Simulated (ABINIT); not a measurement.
# AgBr (Fm-3m): G0W0 in ABINIT against the plane-wave cutoff

How does the gap of AgBr (Fm-3m) converge in the plane-wave cutoff?

Program: ABINIT 10.8.3. Level of theory: PBE and many-body steps on it, plane waves. Results are calculated unless marked as measured.

The database entry behind the starting cell differs from later determinations by our own check (about 0.6 % short of the room-temperature cell), so it need not match the best structure at ambient conditions.

## (1) The structure

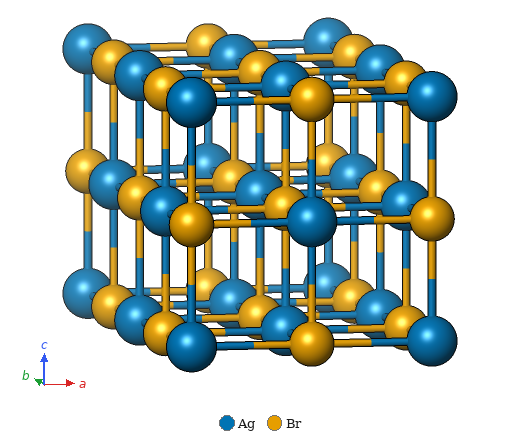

The starting structure, seen slightly off an axis (silver blue, bromine orange). 1×2×1 cells are drawn. This picture shows the conventional cell, with its axes. Some periodic images of atoms are drawn too.

The cell and positions come from the Crystallography Open Database and are kept as given unless a step says otherwise.

## (2) Empty states on the mesh, 4×4×4 mesh, 324 bands

This step: ABINIT 10.8.3; DFT, PBE, plane waves, norm-conserving pseudopotentials.

The sums over transitions need many empty states on a uniform mesh; this step solves for them.

run.abi

```
acell 3*1.0 Angstrom
rprim 
  -0.000000000000 2.870150000000 2.870150000000
  2.870150000000 0.000000000000 2.870150000000
  2.870150000000 2.870150000000 0.000000000000
ntypat 2
znucl 47 35
natom 2
typat 1 2
xred 
  0.000000000000 0.000000000000 0.000000000000
  0.500000000000 0.500000000000 0.500000000000
pp_dirpath "pseudos"
pseudos "Ag.upf, Br.upf"
ecut 37
ngkpt 4 4 4
nshiftk 1
shiftk 0 0 0
kptopt 1
chksymbreak 0
irdden 1
istwfk *1
nband 324
prtvol 0
optdriver 6
gwr_task "HDIAGO"
paral_kgb 0
occopt 1
indata_prefix "in"
outdata_prefix "out"
tmpdata_prefix "tmp"
```

Started as:

```sh
$ OMP_NUM_THREADS=1 mpirun -n 8 abinit run.abi > log
```

Numbers of over 12 decimals in the logs are rounded to 6 here.

The program printed:

```text
.Version 10.8.3 of ABINIT. v10.8.2 released Aug 2026.

 Symmetries : space group Fm -3 m (#225); Bravais cF (face-center cubic)
[... echo of the input left out ...]
== DATASET  1 ==================================================================
-   mpi_nproc: 8, omp_nthreads: 1 (-1 if OMP is not activated)

--- !DatasetInfo
iteration_state: {dtset: 1, }
dimensions: {natom: 2, nkpt: 8, mband: 324, nsppol: 1, nspinor: 1, nspden: 1, mpw: 3479, }
cutoff_energies: {ecut:  37.0, pawecutdg:  -1.0, }
[...]
Indirect band gap semiconductor
 Fundamental gap:     0.672 (eV)
   VBM:     4.902 (eV) at k: [ 5.0000E-01,  0.0000E+00,  0.0000E+00]
   CBM:     5.574 (eV) at k: [ 0.0000E+00,  0.0000E+00,  0.0000E+00]
 Direct gap:         2.604 (eV) at k: [ 0.0000E+00,  0.0000E+00,  0.0000E+00]

== END DATASET(S) ==============================================================
================================================================================

 -outvars: echo values of variables after computation  --------
           etotal      0.0000000000E+00
            nband         324
             nkpt           8
          spgroup         225
 [... the other variables as echoed above ...]

 Calculation completed.
```

Wall time 42 s (8 MPI ranks of AMD EPYC 7R43, shared host); peak memory 5.7 GiB; 5.5 min of CPU time.

Numbers from this step:

| Quantity | Value |
| --- | --- |
| gap | 0.6721 eV |
| k of the valence top | 0.5, 0, 0 |
| k of the conduction bottom | 0, 0, 0 |
| least direct gap | 2.604 eV |
| k points computed | 8 |
| lowest point of the top converged band, above the valence top | 188.1953 eV |

On this mesh the gap is 0.672 eV.

The density comes from a self-consistent run that is not shown.

## (3) Empty states on the mesh, 4×4×4 mesh, 97 bands

run.abi, as its differences from that of step 2:

```diff
@@ -14,3 +14,3 @@
 pseudos "Ag.upf, Br.upf"
-ecut 37
+ecut 22
 ngkpt 4 4 4
@@ -22,3 +22,3 @@
 istwfk *1
-nband 324
+nband 97
 prtvol 0
```

The program printed:

```text
[banner, memory and clock lines left out]
.Version 10.8.3 of ABINIT. v10.8.2 released Aug 2026.

 Symmetries : space group Fm -3 m (#225); Bravais cF (face-center cubic)
[... echo of the input left out ...]
== DATASET  1 ==================================================================
-   mpi_nproc: 8, omp_nthreads: 1 (-1 if OMP is not activated)

--- !DatasetInfo
iteration_state: {dtset: 1, }
dimensions: {natom: 2, nkpt: 8, mband: 97, nsppol: 1, nspinor: 1, nspden: 1, mpw: 1591, }
cutoff_energies: {ecut:  22.0, pawecutdg:  -1.0, }
[...]
Integrated=    2.6000E+01

 === KS gaps after direct diagonalization ===
 Indirect band gap semiconductor
 Fundamental gap:     0.668 (eV)
   VBM:     4.947 (eV) at k: [ 5.0000E-01,  0.0000E+00,  0.0000E+00]
   CBM:     5.615 (eV) at k: [ 0.0000E+00,  0.0000E+00,  0.0000E+00]
 Direct gap:         2.621 (eV) at k: [ 0.0000E+00,  0.0000E+00,  0.0000E+00]

== END DATASET(S) ==============================================================

 -outvars: echo values of variables after computation  --------
           etotal      0.0000000000E+00
            nband          97
             nkpt           8
          spgroup         225
 [... the other variables as echoed above ...]

 Calculation completed.
```

Wall time 5.6 s (8 MPI ranks); peak memory 0.79 GiB; 42 s of CPU time.

Numbers from this step:

| Property | Result |
| --- | --- |
| gap | 0.6684 eV |
| k of the valence top | 0.5, 0, 0 |
| k of the conduction bottom | 0, 0, 0 |
| least direct gap | 2.621 eV |
| k points computed | 8 |
| lowest point of the top converged band, above the valence top | 70.3380 eV |

On this mesh the gap is 0.668 eV.

## (4) Empty states on the mesh, 4×4×4 mesh, 97 bands

run.abi, as its differences from that of step 3:

```diff
@@ -14,3 +14,3 @@
 pseudos "Ag.upf, Br.upf"
-ecut 22
+ecut 30
 ngkpt 4 4 4
```

The program printed:

```text
[banner, memory and clock lines left out]
.Version 10.8.3 of ABINIT. v10.8.2 released Aug 2026.

 Symmetries : space group Fm -3 m (#225); Bravais cF (face-center cubic)
[... echo of the input left out ...]
== DATASET  1 ==================================================================
-   mpi_nproc: 8, omp_nthreads: 1 (-1 if OMP is not activated)

--- !DatasetInfo
iteration_state: {dtset: 1, }
dimensions: {natom: 2, nkpt: 8, mband: 97, nsppol: 1, nspinor: 1, nspden: 1, mpw: 2525, }
cutoff_energies: {ecut:  30.0, pawecutdg:  -1.0, }
[...]
Integrated=    2.6000E+01

 === KS gaps after direct diagonalization ===
 Indirect band gap semiconductor
 Fundamental gap:     0.679 (eV)
   VBM:     4.902 (eV) at k: [ 5.0000E-01,  0.0000E+00,  0.0000E+00]
   CBM:     5.580 (eV) at k: [ 0.0000E+00,  0.0000E+00,  0.0000E+00]
 Direct gap:         2.609 (eV) at k: [ 0.0000E+00,  0.0000E+00,  0.0000E+00]

== END DATASET(S) ==============================================================

 -outvars: echo values of variables after computation  --------
           etotal      0.0000000000E+00
            nband          97
             nkpt           8
          spgroup         225
 [... the other variables as echoed above ...]

 Calculation completed.
```

It took 11 s on 8 MPI ranks; peak memory 3.2 GiB.

Numbers from this step:

- gap: 0.6787 eV
- k of the valence top: 0.5, 0, 0
- k of the conduction bottom: 0, 0, 0
- least direct gap: 2.609 eV
- k points computed: 8
- lowest point of the top converged band, above the valence top: 70.3716 eV

On this mesh the gap is 0.679 eV.

## (5) Empty states on the mesh, 4×4×4 mesh, 97 bands

run.abi, as its differences from that of step 4:

```diff
@@ -14,3 +14,3 @@
 pseudos "Ag.upf, Br.upf"
-ecut 30
+ecut 46
 ngkpt 4 4 4
@@ -20,2 +20,3 @@
 chksymbreak 0
+iscf -2
 irdden 1
@@ -23,7 +24,6 @@
 nband 97
+nbdbuf 8
+tolwfr 1e-09
+nstep 60
 prtvol 0
-optdriver 6
-gwr_task "HDIAGO"
-paral_kgb 0
-occopt 1
 indata_prefix "in"
```

The program printed:

```text
.Version 10.8.3 of ABINIT. v10.8.2 released Aug 2026.

 Symmetries : space group Fm -3 m (#225); Bravais cF (face-center cubic)
[... echo of the input left out ...]
== DATASET  1 ==================================================================
-   mpi_nproc: 8, omp_nthreads: 1 (-1 if OMP is not activated)

--- !DatasetInfo
iteration_state: {dtset: 1, }
dimensions: {natom: 2, nkpt: 8, mband: 97, nsppol: 1, nspinor: 1, nspden: 1, mpw: 4800, }
cutoff_energies: {ecut:  46.0, pawecutdg:  -1.0, }
[...]
2.80880    2.82973    2.82973    2.82973    2.91006    2.91006    2.96203    2.96203
   2.96203    3.02417    3.02417    3.02417    3.04844    3.04844    3.04845    3.10016
   3.10546
 prteigrs : prtvol=0 or 1, do not print more k-points.

== END DATASET(S) ==============================================================
================================================================================

 -outvars: echo values of variables after computation  --------
            nband          97
             nkpt           8
          spgroup         225
 [... the other variables as echoed above ...]

 Calculation completed.
```

Run time: 16 s. Hardware: 8 MPI ranks; peak memory 0.68 GiB; 2.1 min of CPU time.

Numbers from this step:

```yaml
gap: 0.6718 eV
k_of_the_valence_top: 0.5, 0, 0
k_of_the_conduction_bottom: 0, 0, 0
least_direct_gap: 2.604 eV
k_points_computed: 8
lowest_point_of_the_top_converged_band_above_the_valence_top: 70.3705 eV
```

On this mesh the gap is 0.672 eV.

## (6) Screening, 4×4×4 mesh, 89 bands, screening to 163.3 eV

The RPA dielectric matrix is built and inverted for each q.

This step: RPA screening on PBE, plane waves, norm-conserving pseudopotentials.

run.abi, as its differences from that of step 5:

```diff
@@ -14,3 +14,3 @@
 pseudos "Ag.upf, Br.upf"
-ecut 46
+ecut 22
 ngkpt 4 4 4
@@ -20,10 +20,11 @@
 chksymbreak 0
-iscf -2
-irdden 1
 istwfk *1
-nband 97
-nbdbuf 8
-tolwfr 1e-09
-nstep 60
-prtvol 0
+occopt 1
+irdwfk 1
+optdriver 3
+nband 89
+ecuteps 6
+inclvkb 2
+awtr 1
+symchi 1
 indata_prefix "in"
```

The program printed:

```text
.Version 10.8.3 of ABINIT. v10.8.2 released Aug 2026.

 Symmetries : space group Fm -3 m (#225); Bravais cF (face-center cubic)
[... echo of the input left out ...]
== DATASET  1 ==================================================================
-   mpi_nproc: 8, omp_nthreads: 1 (-1 if OMP is not activated)

--- !DatasetInfo
iteration_state: {dtset: 1, }
dimensions: {natom: 2, nkpt: 8, mband: 89, nsppol: 1, nspinor: 1, nspden: 1, mpw: 1591, }
cutoff_energies: {ecut:  22.0, pawecutdg:  -1.0, }
electrons: {nelect:   2.60000000E+01, charge:   0.00000000E+00, occopt:   1.00000000E+00, tsmear:   1.00000000E-02, }

 SCREENING: Calculation of the susceptibility and dielectric matrices

 Based on a program developped by R.W. Godby, V. Olevano, G. Onida, and L. Reining.
 Incorporated in ABINIT by V. Olevano, G.-M. Rignanese, and M. Torrent.
.Using double precision arithmetic ; gwpc =  8

[... cell and pseudopotentials left out ...]
--------------------------------------------------------------------------------

 ==== K-mesh for the wavefunctions ====
 Number of points in the irreducible wedge :     8
[... list of points left out ...]
 Together with 48 symmetry operations and time-reversal symmetry
 yields    64 points in the full Brillouin Zone.

 ==== Q-mesh for the screening function ====
 Number of points in the irreducible wedge :     8
[... list of points left out ...]
 Together with 48 symmetry operations and time-reversal symmetry
 yields    64 points in the full Brillouin Zone.

 setmesh: FFT mesh size selected  =    25x   25x   25
          total number of points  =        15625

 vcoul_init : cutoff-mode = AUXILIARY_FUNCTION
 q-points for optical limit:   1
     1)      0.000010    0.000020    0.000030

- screening: taking advantage of time-reversal symmetry
- Maximum band index for partially occupied states nbvw = 13
- Remaining bands to be divided among processors   nbcw = 76
- Number of bands treated by each node ~9

 Number of electrons calculated from density =   26.0000; Expected =   26.0000
 average of density, n =  0.081477
 r_s =    1.4310
 omega_plasma =   27.5342 [eV]

 calculating chi0 at frequencies [eV] :
  1    0.000000E+00    0.000000E+00
  2    0.000000E+00    2.753418E+01

--------------------------------------------------------------------------------
  q-point number  1        q = ( 0.000000, 0.000000, 0.000000) [r.l.u.]
--------------------------------------------------------------------------------
[... chi0 elements left out ...]
 For q-point:  0.000010 0.000020 0.000030
  dielectric constant =   6.8471
  dielectric constant without local fields =   7.3959

  Average fulfillment of the sum rule on Im[epsilon] for q-point    1 :     62.14  [%]
[... wings left out ...]
  q-point number  2        q = ( 0.250000, 0.000000, 0.000000) [r.l.u.]
--------------------------------------------------------------------------------
[... chi0 elements left out ...]
  Average fulfillment of the sum rule on Im[epsilon] for q-point    2 :     76.85  [%]

 [... 6 further q-points ...]
```

Wall time 9 s (8 MPI ranks); peak memory 1 GiB.

Numbers from this step:

```
ε∞ with local fields, on this mesh, along the program's q direction : 6.847
the same without local fields                                       : 7.396
plasma frequency                                                    : 27.53 eV
plane waves in the screening matrix                                 : 229
```

Local fields lower ε∞ by 7 %. On a Γ-centred mesh this coarse the value itself is usually too large, while a short band sum pulls it down.

## (7) 22 Ha

This step: G0W0 on PBE, plane waves, norm-conserving pseudopotentials.

run.abi, as its differences from that of step 6:

```diff
@@ -23,8 +23,17 @@
 irdwfk 1
-optdriver 3
+optdriver 4
 nband 89
+gwcalctyp 0
+ecutsigx 22
+symsigma 1
+nkptgw 2
+kptgw 
+  0.5000000000 0.0000000000 0.0000000000
+  0.0000000000 0.0000000000 0.0000000000
+bdgw 
+  12 15
+  11 17
 ecuteps 6
-inclvkb 2
-awtr 1
-symchi 1
+irdscr 1
+ppmodel 1
 indata_prefix "in"
```

The program printed:

```text
.Version 10.8.3 of ABINIT. v10.8.2 released Aug 2026.

 Symmetries : space group Fm -3 m (#225); Bravais cF (face-center cubic)
[... echo of the input left out ...]
== DATASET  1 ==================================================================
-   mpi_nproc: 8, omp_nthreads: 1 (-1 if OMP is not activated)

--- !DatasetInfo
iteration_state: {dtset: 1, }
dimensions: {natom: 2, nkpt: 8, mband: 89, nsppol: 1, nspinor: 1, nspden: 1, mpw: 1591, }
cutoff_energies: {ecut:  22.0, pawecutdg:  -1.0, }
electrons: {nelect:   2.60000000E+01, charge:   0.00000000E+00, occopt:   1.00000000E+00, tsmear:   1.00000000E-02, }

 SIGMA: Calculation of the GW corrections

 Based on a program developped by R.W. Godby, V. Olevano, G. Onida, and L. Reining.
 Incorporated in ABINIT by V. Olevano, G.-M. Rignanese, and M. Torrent.
.Using double precision arithmetic ; gwpc =  8

[... cell and pseudopotentials left out ...]
--------------------------------------------------------------------------------

 ==== K-mesh for the wavefunctions ====
 Number of points in the irreducible wedge :     8
[... list of points left out ...]
 Together with 48 symmetry operations and time-reversal symmetry
 yields    64 points in the full Brillouin Zone.

 ==== Q-mesh for screening function ====
 Number of points in the irreducible wedge :     8
[... list of points left out ...]
 Together with 48 symmetry operations and time-reversal symmetry
 yields    64 points in the full Brillouin Zone.

 vcoul_init : cutoff-mode = AUXILIARY_FUNCTION
 q-points for optical limit:   1
     1)      0.000010    0.000020    0.000030
 setmesh: FFT mesh size selected  =    36x   36x   36
          total number of points  =        46656

 Number of electrons calculated from density =   26.0000; Expected =   26.0000
 average of density, n =  0.081477
 r_s =    1.4310
 omega_plasma =   27.5342 [eV]

 === KS Band Gaps ===
  >>>> For spin  1
   Minimum direct gap =   2.6215 [eV], located at k-point      :   0.0000  0.0000  0.0000
   Fundamental gap    =   0.6684 [eV], Top of valence bands at :   0.5000  0.0000  0.0000
                                       Bottom of conduction at :   0.0000  0.0000  0.0000
 SIGMA fundamental parameters:
 PLASMON POLE MODEL  1
 number of plane-waves for SigmaX                 1591
 number of plane-waves for SigmaC and W            229
 number of plane-waves for wavefunctions          1591
 number of bands                                    89
 number of independent spin polarizations            1
 number of spinorial components                      1
 number of k-points in IBZ                           8
 number of q-points in IBZ                           8
 number of symmetry operations                      48
 number of k-points in BZ                           64
 number of q-points in BZ                           64
 number of frequencies for dSigma/dE                 9
 frequency step for dSigma/dE [eV]                0.25
 number of omega for Sigma on real axis              0
 max omega for Sigma on real axis  [eV]           0.00
 zcut for avoiding poles [eV]                     0.10

 EPSILON^-1 parameters (SCR file):
 dimension of the eps^-1 matrix on file            229
 dimension of the eps^-1 matrix used               229
 number of plane-waves for wavefunctions          1591
 number of bands                                    89
 number of q-points in IBZ                           8
 number of frequencies                               2
 number of real frequencies                          1
 number of imag frequencies                          1

 matrix elements of self-energy operator (all in [eV])

 Perturbative Calculation

--- !SelfEnergy_ee
iteration_state: {dtset: 1, }
kpoint     : [   0.500,    0.000,    0.000, ]
spin       : 1
KS_gap     :    3.686
QP_gap     :    4.349
Delta_QP_KS:    0.663
data: !SigmaeeData |
     Band     E0 <VxcDFT>   SigX SigC(E0)      Z dSigC/dE  Sig(E)    E-E0       E
       12   4.947 -19.766 -23.885   3.518   0.799  -0.251 -20.246  -0.480   4.467
       13   4.947 -19.766 -23.885   3.518   0.799  -0.251 -20.246  -0.480   4.467
       14   8.634  -8.826  -4.771  -3.836   0.832  -0.201  -8.644   0.183   8.816
       15  11.561 -13.262  -7.228  -4.946   0.799  -0.251 -12.392   0.869  12.430

--- !SelfEnergy_ee
iteration_state: {dtset: 1, }
kpoint     : [   0.000,    0.000,    0.000, ]
spin       : 1
KS_gap     :    2.621
QP_gap     :    3.720
Delta_QP_KS:    1.098
data: !SigmaeeData |
     Band     E0 <VxcDFT>   SigX SigC(E0)      Z dSigC/dE  Sig(E)    E-E0       E
       11   2.994 -13.219 -16.691   2.530   0.798  -0.253 -13.971  -0.752   2.242
       12   2.994 -13.219 -16.691   2.530   0.798  -0.253 -13.971  -0.752   2.242
       13   2.994 -13.219 -16.691   2.530   0.798  -0.253 -13.971  -0.752   2.242
       14   5.615 -10.565  -6.456  -3.690   0.826  -0.210 -10.218   0.347   5.962
       15  14.886 -11.434  -6.519  -4.244   0.817  -0.223 -10.886   0.548  15.434
       16  14.886 -11.434  -6.519  -4.244   0.817  -0.223 -10.886   0.548  15.434
       17  14.886 -11.434  -6.519  -4.244   0.817  -0.223 -10.886   0.548  15.434

== END DATASET(S) ==============================================================
================================================================================

 -outvars: echo values of variables after computation  --------
           etotal      0.0000000000E+00
            nband          89
             nkpt           8
          spgroup         225
 [... the other variables as echoed above ...]

 Calculation completed.
```

It took 6.4 s on 8 MPI ranks; peak memory 1.1 GiB; 49 s of CPU time.

Numbers from this step:

```
G0W0 gap on the points computed              : 1.495 eV
starting gap on the mesh                     : 0.6684 eV
k of the valence top                         : 0.5, 0, 0
k of the conduction bottom                   : 0, 0, 0
Z at the valence top                         : 0.799
Z at the conduction bottom                   : 0.826
least direct G0W0 gap on the computed points : 3.720 eV
```

[end of part 1 of 2]

[Paths, hosts, dates, memory and timing lines, banners, echoed tables and standing remarks are left out of the program output.]

[Logs are printed without paths, hosts, clocks, repeated set-up lines and the standing remarks that a program may print on its own settings, such as how far it seeks lower states.]

[Runs of the session that timed out or met a known fault of the program may be left out.]

[Hosts, paths, dates, database ids (printed as entryN), source tags and the programs' standing remarks are cut or masked in the printed files.]

[G0W0 gaps are taken among the corrected bands and points alone; a level outside them can change the order at an edge.]

[Where the unnamed code stands beside ABINIT at settings called matched, ABINIT's density can come from a denser mesh and the files from another edition; pairs whose starting gaps differed by over 0.03 eV were left out, so agreement reads better than it is.]
